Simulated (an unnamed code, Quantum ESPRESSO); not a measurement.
# Mode couplings of MnPd (Pm-3m) in a second program

Wanted: phonons, linewidths and couplings of MnPd (Pm-3m) from a second program.

Main program and level: the unnamed code and Quantum ESPRESSO 7.5; DFT PBEsol, scalar-relativistic, plane waves, PAW, in the first sound run; inputs show where later runs differ.

## 1. The starting structure

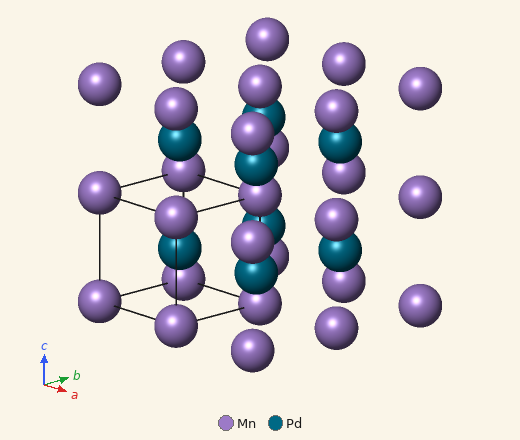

The cell as given, from a free direction (manganese light purple, palladium blue). 2×2×2 cells are drawn. Some periodic images of atoms are drawn too.

## 2. Relaxing cell and atoms

Lattice constant and positions set the bands and the force constants, so the cell is relaxed first.

input.yaml reads:

```yaml
crystal:
  lattice:
    - [3.11012508, 0.0, 0.0]
    - [0.0, 3.11012508, 0.0]
    - [0.0, 0.0, 3.11012508]
  atoms:
    - { symbol: Mn, position: [0.0, 0.0, 0.0], spin: 4.32 }
    - { symbol: Pd, position: [0.5, 0.5, 0.5], spin: 0.38 }
kpoints:
  mp_grid: { grid: [10, 10, 10] }
hamiltonian:
  xc: pbesol
scf:
  occupations: { method: gaussian, width: 0.1 }
output:
  forces: true
  stress: true
  eigenvalues: true
  populations: true
magnetization:
  spin_polarized: true
relax:
  adjacent_minimum: "off"
  f_tol: 0.005
  max_steps: 80
  cell: { stress_tol: 0.05 }
```

The run is started by

```console
$ dft run input.yaml --threads 4 --pin off --max-ram 8192MiB --backend cpu --events-out ev --progress --plain --runs-dir out
```

Numbers of over 12 decimals in the logs are rounded to 6 here.

The program printed:

```text
[the first part of the log is left out]
  E_ewald      = -4668.166410
  E_core_change = 0.472174  (= ΣΔE_core)
  E_smearing   = -0.004036  (= −TS)
  E_closure    = -0.000000  (closes the sum)
  Σ components = -10775.540201   (vs F -10775.540201, Δ=0.00e0)
--- Forces (eV/Å), atoms counted from 1 ---
  atom   1  Mn     0.00000000     0.00000000     0.00000000
  atom   2  Pd     0.00000000     0.00000000    -0.00000000
  max |Σ_I F_I| component: 6.25e-30 eV/Å
--- Stress (GPa, compression-positive) ---
        0.007240       0.000000      -0.000000
       -0.000000       0.007240      -0.000000
       -0.000000      -0.000000       0.007240
  P = ⅓ Tr σ = 0.0072 GPa (0.072 kbar)
--- Band table (eV; the first three rows and the last of 112) ---
  k-point 0 ↑: bands = ["-66.9357", "-62.9970", "-32.6734", "-32.6734", "-32.6734", "-31.8234", "-31.8234", "-31.8234", "9.6191", "12.3154", "12.3154", "14.5964", "14.5964", "14.5964", "16.1789", "16.1789", "17.2199", "17.2199", "17.2199", "25.6684", "25.6684", "25.6684", "32.4512"]
  k-point 1 ↑: bands = ["-66.9353", "-62.9968", "-32.6778", "-32.6711", "-32.6711", "-31.8294", "-31.8251", "-31.8251", "9.8049", "12.3957", "12.4169", "14.5908", "14.5908", "14.6537", "16.0813", "16.2166", "17.0341", "17.0341", "17.1511", "24.6511", "26.0679", "26.0679", "32.3762"]
  k-point 2 ↑: bands = ["-66.9342", "-62.9962", "-32.6893", "-32.6649", "-32.6649", "-31.8453", "-31.8295", "-31.8295", "10.3409", "12.6298", "12.6869", "14.5854", "14.5854", "14.8209", "15.8014", "16.3239", "16.5840", "16.5840", "16.9539", "22.6203", "27.1530", "27.1530", "32.1707"]
  k-point 55 ↓: bands = ["-66.5944", "-58.7898", "-32.3774", "-32.3774", "-32.3774", "-27.7599", "-27.7599", "-27.7599", "13.5740", "13.5740", "13.5740", "16.7376", "16.7376", "17.0175", "17.0175", "17.0175", "20.5181", "20.5181", "26.4880", "26.4880", "26.4880", "26.4992", "26.7336"]
--- Relaxed structure (4 steps of the walk, 4 accepted, 1 SCFs on fresh bases) ---
  F+E_penalty+E_count = -10775.54020144 eV   max|allowed force component| = 3.188e-30 eV/Å   (the final SCF, on the basis selected at the relaxed cell)
  cell:  # Å, volume = 28.9440 Å³
    - [3.070337, 0, 0]
    - [0, 3.070337, 0]
    - [0, 0, 3.070337]
  atoms:
    - { symbol: Mn, position: [0, 0, 0] }
    - { symbol: Pd, position: [0.5, 0.5, 0.5] }
--- Löwdin populations: 2 sites ---
  site symbol       q [e]    m [muB]
     0     Mn     14.9481     4.1147
     1     Pd     17.3944     0.3595
  spilling = 0.019923 (of n_electrons = 33.000000)
```

Elapsed: 7.2 s, on 4 threads of Arm Neoverse V2, shared host; peak memory 0.36 GiB; 26 s of CPU time.

Relaxation path:

```csv
step,energy less that of the first step (eV),largest force component (eV/Å),pressure (GPa),volume (Å³)
1,0.0000,0.0000,-5.52,30.08
2,-0.0171,0.0000,2.64,28.48
3,-0.0207,0.0000,-0.19,28.98
4,-0.0207,0.0000,-0.01,28.94
5,-0.0204,0.0000,0.01,28.94
```

The log counts 1 steps on a newly chosen plane-wave basis, not all of them marked here; energy and pressure can jump at such steps.

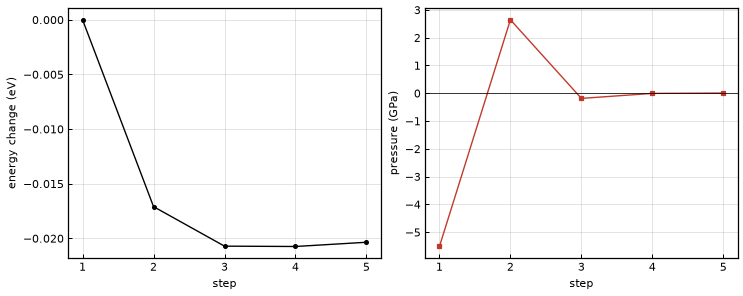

Energy and pressure along the relaxation.

```csv
"conventional cell, symmetrised",before,after,change
a (Å),3.110,3.070,-1.3 %
b (Å),3.110,3.070,-1.3 %
c (Å),3.110,3.070,-1.3 %
volume (Å³/atom),15.04,14.47,-3.8 %
```

Final coordinates:

```xyz
2
Lattice="3.0703 0.0000 0.0000 0.0000 3.0703 0.0000 0.0000 0.0000 3.0703" Properties=species:S:1:pos:R:3 pbc="T T T"
Mn    0.0000    0.0000    0.0000
Pd    1.5352    1.5352    1.5352
```

Numbers from this step:

* magnetization: 4.429 μB
* absolute magnetization: 4.478 μB
* site moments: 3.880, 0.3822 μB
* pressure: 0.007240 GPa
* volume per atom: 14.47 Å³
* metallic on mesh: yes
* gap on the k-mesh: 0 eV

The largest force is now zero by symmetry and the largest stress component 0.0072 GPa.

## 3. Ground state with pw.x

ph.x needs a tightly converged ground state on the same k mesh; the cell is that of the step before.

This step: DFT PBEsol, scalar-relativistic, plane waves, GBRV ultrasoft pseudopotentials (Quantum ESPRESSO 7.5).

pw.in reads:

```
&CONTROL
  calculation = 'scf'
  prefix      = 'x'
  outdir      = './tmp'
  pseudo_dir  = './pseudo'
  tprnfor     = .true.
  tstress     = .true.
/
&SYSTEM
  ibrav                     = 1
  celldm(1)                 = 5.80209588
  nat                       = 2
  ntyp                      = 2
  ecutwfc                   = 52.0
  ecutrho                   = 416.0
  occupations               = 'smearing'
  smearing                  = 'fd'
  degauss                   = 0.00734986
  nbnd                      = 26
  nspin                     = 2
  starting_magnetization(1) = 0.285
  starting_magnetization(2) = 0.026
/
&ELECTRONS
  conv_thr    = 1.0d-11
  mixing_beta = 0.5
/
ATOMIC_SPECIES
 Mn     54.9380  Mn.upf
 Pd    106.4200  Pd.upf
ATOMIC_POSITIONS crystal
 Mn     0.000000000   0.000000000   0.000000000
 Pd     0.500000000   0.500000000   0.500000000
K_POINTS automatic
 6 6 6 0 0 0
```

The run is started by

```console
$ OMP_NUM_THREADS=1 mpirun -n 4 pw.x -nk 4 -in pw.in > pw.x.log
```

The program printed:

```text
Program PWSCF v.7.5

     This program is part of the open-source Quantum ESPRESSO suite
     for quantum simulation of materials; please cite
         "P. Giannozzi et al., J. Phys.:Condens. Matter 21 395502 (2009);
         "P. Giannozzi et al., J. Phys.:Condens. Matter 29 465901 (2017);
         "P. Giannozzi et al., J. Chem. Phys. 152 154105 (2020);
     in publications or presentations arising from this work. More details at

     G-vector sticks info
     --------------------
     sticks:   dense  smooth     PW     G-vecs:    dense   smooth      PW
     Sum        1109     553    177                28017     9843    1791

     Using Slab Decomposition

     bravais-lattice index     =            1
     lattice parameter (alat)  =       5.8021  a.u.
     unit-cell volume          =     195.3236 (a.u.)^3
     number of atoms/cell      =            2
     number of atomic types    =            2
     number of electrons       =        31.00
     number of Kohn-Sham states=           26
     kinetic-energy cutoff     =      52.0000  Ry
     charge density cutoff     =     416.0000  Ry
     scf convergence threshold =      1.0E-11
     mixing beta               =       0.5000
     number of iterations used =            8  plain     mixing
     Exchange-correlation= SLA  PW   PSX  PSC
                           (   1   4  10   8   0   0   0)

     celldm(1)=   5.802096  celldm(2)=   0.000000  celldm(3)=   0.000000
     celldm(4)=   0.000000  celldm(5)=   0.000000  celldm(6)=   0.000000

     crystal axes: (cart. coord. in units of alat)
               a(1) = (   1.000000   0.000000   0.000000 )
               a(2) = (   0.000000   1.000000   0.000000 )
               a(3) = (   0.000000   0.000000   1.000000 )

     reciprocal axes: (cart. coord. in units 2 pi/alat)
               b(1) = (  1.000000  0.000000  0.000000 )
               b(2) = (  0.000000  1.000000  0.000000 )
               b(3) = (  0.000000  0.000000  1.000000 )

     PseudoPot. # 1 for Mn read from file:
     ./pseudo/Mn.upf
     Pseudo is Ultrasoft + core correction, Zval = 15.0
     Using radial grid of  859 points,  6 beta functions with:
                l(1) =   0
                l(2) =   0
                l(3) =   1
                l(4) =   1
                l(5) =   2
                l(6) =   2
     Q(r) pseudized with  8 coefficients,  rinner =    0.950   0.950   0.950
                                                       0.950   0.950

     PseudoPot. # 2 for Pd read from file:
     ./pseudo/Pd.upf
     Pseudo is Ultrasoft + core correction, Zval = 16.0
     Using radial grid of  887 points,  6 beta functions with:
                l(1) =   0
                l(2) =   0
                l(3) =   1
                l(4) =   1
                l(5) =   2
                l(6) =   2
     Q(r) pseudized with  8 coefficients,  rinner =    1.130   1.130   1.130
                                                       1.130   1.130

     atomic species   valence    mass     pseudopotential
     Mn               15.00    54.93800     Mn( 1.00)
     Pd               16.00   106.42000     Pd( 1.00)

     Starting magnetic structure
     atomic species   magnetization
     Mn              0.285
     Pd              0.026

     48 Sym. Ops., with inversion, found

   Cartesian axes

     site n.     atom                  positions (alat units)
         1        Mn     tau(   1) = (   0.0000000   0.0000000   0.0000000  )
         2        Pd     tau(   2) = (   0.5000000   0.5000000   0.5000000  )

     number of k points=    20  Fermi-Dirac smearing, width (Ry)=  0.0073
                       cart. coord. in units 2pi/alat
        k(    1) = (   0.0000000   0.0000000   0.0000000), wk =   0.0046296
        k(    2) = (   0.0000000   0.0000000   0.1666667), wk =   0.0277778
        k(    3) = (   0.0000000   0.0000000   0.3333333), wk =   0.0277778
        k(    4) = (   0.0000000   0.0000000  -0.5000000), wk =   0.0138889
        k(    5) = (   0.0000000   0.1666667   0.1666667), wk =   0.0555556
        k(    6) = (   0.0000000   0.1666667   0.3333333), wk =   0.1111111
        k(    7) = (   0.0000000   0.1666667  -0.5000000), wk =   0.0555556
        k(    8) = (   0.0000000   0.3333333   0.3333333), wk =   0.0555556
        k(    9) = (   0.0000000   0.3333333  -0.5000000), wk =   0.0555556
        k(   10) = (   0.0000000  -0.5000000  -0.5000000), wk =   0.0138889
        k(   11) = (   0.1666667   0.1666667   0.1666667), wk =   0.0370370
        k(   12) = (   0.1666667   0.1666667   0.3333333), wk =   0.1111111
        k(   13) = (   0.1666667   0.1666667  -0.5000000), wk =   0.0555556
        k(   14) = (   0.1666667   0.3333333   0.3333333), wk =   0.1111111
        k(   15) = (   0.1666667   0.3333333  -0.5000000), wk =   0.1111111
        k(   16) = (   0.1666667  -0.5000000  -0.5000000), wk =   0.0277778
        k(   17) = (   0.3333333   0.3333333   0.3333333), wk =   0.0370370
        k(   18) = (   0.3333333   0.3333333  -0.5000000), wk =   0.0555556
        k(   19) = (   0.3333333  -0.5000000  -0.5000000), wk =   0.0277778
        k(   20) = (  -0.5000000  -0.5000000  -0.5000000), wk =   0.0046296

     Dense  grid:    28017 G-vectors     FFT dimensions: (  40,  40,  40)

     Smooth grid:     9843 G-vectors     FFT dimensions: (  27,  27,  27)

     Check: negative core charge=   -0.000023
     Generating pointlists ...
     new r_m :   0.3572 (alat units)  2.0727 (a.u.) for type    1
     new r_m :   0.3572 (alat units)  2.0727 (a.u.) for type    2

     Initial potential from superposition of free atoms

     starting charge      29.9999, renormalised to      31.0000

     negative rho (up, down):  3.675E-02 3.500E-02
     Starting wfcs are   25 randomized atomic wfcs +    1 random wfcs

     Self-consistent Calculation

     iteration #  1     ecut=    52.00 Ry     beta= 0.50
     Davidson diagonalization with overlap
     ethr =  1.00E-02,  avg # of iterations =  4.3

     negative rho (up, down):  3.635E-02 3.518E-02

     total energy              =    -408.10439178 Ry
     estimated scf accuracy    <       3.70315624 Ry

     total magnetization       =     4.00 Bohr mag/cell
     absolute magnetization    =     4.00 Bohr mag/cell

     iteration #  2     ecut=    52.00 Ry     beta= 0.50
     Davidson diagonalization with overlap
     ethr =  1.00E-02,  avg # of iterations =  2.1

     negative rho (up, down):  3.704E-02 3.608E-02

     total energy              =    -408.70901760 Ry
[...]
total energy              =    -409.73307378 Ry
     estimated scf accuracy    <          1.7E-10 Ry

     total magnetization       =     4.37 Bohr mag/cell
     absolute magnetization    =     4.44 Bohr mag/cell

     iteration # 13     ecut=    52.00 Ry     beta= 0.50
     Davidson diagonalization with overlap
     ethr =  5.49E-13,  avg # of iterations =  2.0

     negative rho (up, down):  3.703E-02 3.675E-02

     Magnetic moment per site  (integrated on atomic sphere of radius R)
     atom   1 (R=0.357)  charge= 13.4718  magn=  3.8681
     atom   2 (R=0.357)  charge= 14.2620  magn=  0.3589

     End of self-consistent calculation

 ------ SPIN UP ------------

          k = 0.0000 0.0000 0.0000 (  1237 PWs)   bands (ev):

   -63.6775 -33.3246 -33.3246 -33.3246 -32.4929 -32.4929 -32.4929   9.0133
    11.7188  11.7188  13.9899  13.9899  13.9899  15.5817  15.5817  16.6101
    16.6101  16.6101  25.1243  25.1243  25.1243  31.8710  31.8710  33.6992
    37.0854  37.0854

          k = 0.0000 0.0000 0.1667 (  1253 PWs)   bands (ev):

   -63.6768 -33.3360 -33.3185 -33.3185 -32.5088 -32.4973 -32.4973   9.5211
    11.9390  11.9862  13.9794  13.9794  14.1472  15.3175  15.6836  16.1431
    16.1431  16.4238  22.7591  26.1842  26.1842  31.7199  32.4336  36.0837
    36.1308  37.1791

          k = 0.0000 0.0000 0.3333 (  1233 PWs)   bands (ev):

   -63.6753 -33.3588 -33.3059 -33.3059 -32.5403 -32.5065 -32.5065  10.8532
    12.5114  12.5384  14.0157  14.0157  14.5805  14.6266  15.3047  15.3047
    15.9328  15.9783  19.2743  28.7613  28.7613  31.3774  32.5068  35.0769
    35.4492  35.4492

          k = 0.0000 0.0000-0.5000 (  1238 PWs)   bands (ev):

   -63.6746 -33.3701 -33.2995 -33.2995 -32.5560 -32.5112 -32.5112  11.9875
    12.5844  13.1065  14.0113  14.1082  14.1082  14.8623  14.8623  15.0436
    15.4408  16.6766  17.0265  31.1914  31.8432  31.8432  32.3017  32.3017
    33.2736  33.4958

          k = 0.0000 0.1667 0.1667 (  1253 PWs)   bands (ev):

   -63.6760 -33.3432 -33.3232 -33.3134 -32.5205 -32.5005 -32.4984   9.9894
    12.1173  12.2614  13.6992  13.9148  14.5319  15.3677  15.4588  15.6091
    15.7274  16.6823  23.1432  24.1186  27.0480  31.7999  34.2540  34.5170
    36.3370  37.2133

          k = 0.0000 0.1667 0.3333 (  1231 PWs)   bands (ev):

   -63.6746 -33.3654 -33.3254 -33.3033 -32.5375 -32.5070 -32.5064  11.1424
[...]
35.8179  35.8816

          k = 0.0000 0.1667-0.5000 (  1240 PWs)   bands (ev):

[...]
33.7191  36.7570

          k = 0.0000 0.3333 0.3333 (  1242 PWs)   bands (ev):

[...]
35.7307  38.3855

          k = 0.0000 0.3333-0.5000 (  1232 PWs)   bands (ev):

[...]
33.9183  39.4416

          k = 0.0000-0.5000-0.5000 (  1228 PWs)   bands (ev):

[...]
35.2199  38.6982

          k = 0.1667 0.1667 0.1667 (  1244 PWs)   bands (ev):

[...]
35.1558  36.3966

          k = 0.1667 0.1667 0.3333 (  1235 PWs)   bands (ev):

[...]
35.5577  36.1557

          k = 0.1667 0.1667-0.5000 (  1250 PWs)   bands (ev):

[...]
36.4094  36.9589

          k = 0.1667 0.3333 0.3333 (  1237 PWs)   bands (ev):

[...]
35.2311  38.8865

          k = 0.1667 0.3333-0.5000 (  1230 PWs)   bands (ev):

[...]
k = 0.1667-0.5000-0.5000 (  1232 PWs)   bands (ev):

[...]
k = 0.3333 0.3333 0.3333 (  1229 PWs)   bands (ev):

[...]
k = 0.3333 0.3333-0.5000 (  1232 PWs)   bands (ev):

[...]
k = 0.3333-0.5000-0.5000 (  1244 PWs)   bands (ev):

[...]
k =-0.5000-0.5000-0.5000 (  1208 PWs)   bands (ev):

[...]
------ SPIN DOWN ----------

          k = 0.0000 0.0000 0.0000 (  1237 PWs)   bands (ev):

[...]
k = 0.0000 0.0000 0.1667 (  1253 PWs)   bands (ev):

[...]
k = 0.0000 0.0000 0.3333 (  1233 PWs)   bands (ev):

[...]
k = 0.0000 0.0000-0.5000 (  1238 PWs)   bands (ev):

[...]
k = 0.0000 0.1667 0.1667 (  1253 PWs)   bands (ev):

[...]
k = 0.0000 0.1667 0.3333 (  1231 PWs)   bands (ev):

[...]
k = 0.0000 0.1667-0.5000 (  1240 PWs)   bands (ev):

[...]
k = 0.0000 0.3333 0.3333 (  1242 PWs)   bands (ev):

[...]
k = 0.0000 0.3333-0.5000 (  1232 PWs)   bands (ev):

[...]
k = 0.0000-0.5000-0.5000 (  1228 PWs)   bands (ev):

[...]
k = 0.1667 0.1667 0.1667 (  1244 PWs)   bands (ev):

[...]
k = 0.1667 0.1667 0.3333 (  1235 PWs)   bands (ev):

[...]
k = 0.1667 0.1667-0.5000 (  1250 PWs)   bands (ev):

[...]
37.4028  37.8788

          k = 0.1667 0.3333 0.3333 (  1237 PWs)   bands (ev):

[...]
35.8109  39.6280

          k = 0.1667 0.3333-0.5000 (  1230 PWs)   bands (ev):

[...]
34.6055  39.8937

          k = 0.1667-0.5000-0.5000 (  1232 PWs)   bands (ev):

[...]
32.6206  40.8674

          k = 0.3333 0.3333 0.3333 (  1229 PWs)   bands (ev):

[...]
34.2371  41.4151

          k = 0.3333 0.3333-0.5000 (  1232 PWs)   bands (ev):

[...]
13.1837  13.3781  14.6807  14.8091  16.5991  16.8134  17.7126  19.4116
    19.7702  22.2198  22.2468  26.7828  26.9362  27.0335  27.0831  31.2976
    31.6405  42.7616

          k = 0.3333-0.5000-0.5000 (  1244 PWs)   bands (ev):

   -59.2886 -33.0272 -33.0272 -33.0077 -28.2741 -28.2741 -28.2628  12.7191
    13.1652  13.1652  14.6792  16.1031  16.6272  16.6272  17.1789  19.6266
    19.9331  23.3289  23.3289  24.8879  25.2393  28.5487  28.6237  28.8478
    28.8478  44.2657

          k =-0.5000-0.5000-0.5000 (  1208 PWs)   bands (ev):

   -59.2878 -33.0241 -33.0241 -33.0241 -28.2753 -28.2753 -28.2753  12.9606
    12.9606  12.9606  16.1163  16.1163  16.4327  16.4327  16.4327  19.9446
    19.9446  25.9093  25.9343  25.9343  25.9343  26.1383  26.1383  26.1383
    26.2712  48.8699

     the Fermi energy is    17.2108 ev

!    total energy              =    -409.73307378 Ry
     estimated scf accuracy    <          6.0E-12 Ry
     smearing contrib. (-TS)   =      -0.00341457 Ry
     internal energy E=F+TS    =    -409.72965921 Ry

     The total energy is F=E-TS. E is the sum of the following terms:
     one-electron contribution =    -142.16358743 Ry
     hartree contribution      =      91.58661802 Ry
     xc contribution           =     -57.59453057 Ry
     ewald contribution        =    -301.55815923 Ry

     total magnetization       =     4.37 Bohr mag/cell
     absolute magnetization    =     4.44 Bohr mag/cell

     convergence has been achieved in  13 iterations

     negative rho (up, down):  3.703E-02 3.675E-02

     Forces acting on atoms (cartesian axes, Ry/au):

     atom    1 type  1   force =     0.00000000    0.00000000    0.00000000
     atom    2 type  2   force =     0.00000000    0.00000000    0.00000000

     Total force =     0.000000     Total SCF correction =     0.000000

     Computing stress (Cartesian axis) and pressure

     negative rho (up, down):  3.703E-02 3.675E-02
          total   stress  (Ry/bohr**3)                   (kbar)     P=        2.61
   0.00001777   0.00000000   0.00000000            2.61        0.00        0.00
   0.00000000   0.00001777   0.00000000            0.00        2.61        0.00
   0.00000000   0.00000000   0.00001777            0.00        0.00        2.61

     Writing all to output data dir ./tmp/x.save/ :
     XML data file, charge density, pseudopotentials, collected wavefunctions

   JOB DONE.
```

This step gave:

- pressure: 0.261 GPa
- magnetization: 4.37 μB

With these potentials, mesh and smearing the cell is at 0.26 GPa.

(Continued in part 2 of 5.)

[Logs are printed without paths, hosts, clocks, repeated set-up lines and the standing remarks that a program may print on its own settings, such as how far it seeks lower states.]

[Hosts, paths, dates, database ids (printed as entryN), source tags and the programs' standing remarks are cut or masked in the printed files.]
